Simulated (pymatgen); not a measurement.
# Simulated neutron powder pattern of NdZnSbO

NdZnSbO is tetragonal, space group P4/nmm (No. 129). The neutron powder pattern was calculated from the crystal structure from 5° to 50° for neutrons of 1.225 Å (kinematic theory, the nuclei alone scatter, the atoms at rest). Only the 25 strongest lines are included.

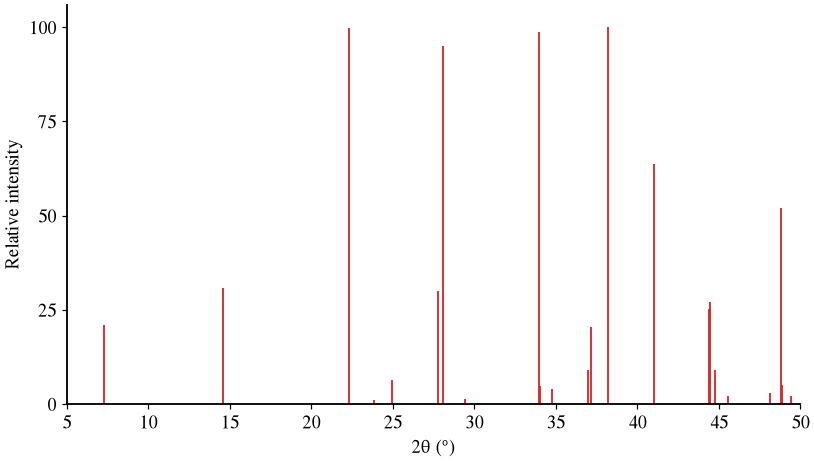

## Read from the plot

1. Where would the line at 44.48° stand with neutrons of 1.8 Å?
2. (200) stands at 33.97° and (002) at 14.58°. What are a and c of this tetragonal cell?
3. Which spacing of lattice planes gives the strongest line?

## Answers

1. The spacing stays at 1.618 Å, so sin θ = 1.8 / (2 × 1.618) = 0.5562 and 2θ = 67.6°.
2. (200) gives a = d√(h² + k²) = 2.097 × 2.000 = 4.19 Å; (002) gives c = 2d = 2 × 4.827 = 9.65 Å.
3. d = λ / (2 sin θ) = 1.2250 / (2 × sin 19.100°) = 1.872 Å; the planes are (114).

Cost of the run (pymatgen, neutron powder pattern, NdZnSbO): 1.4 s of wall time on 1 thread of Arm Neoverse V1, shared host.
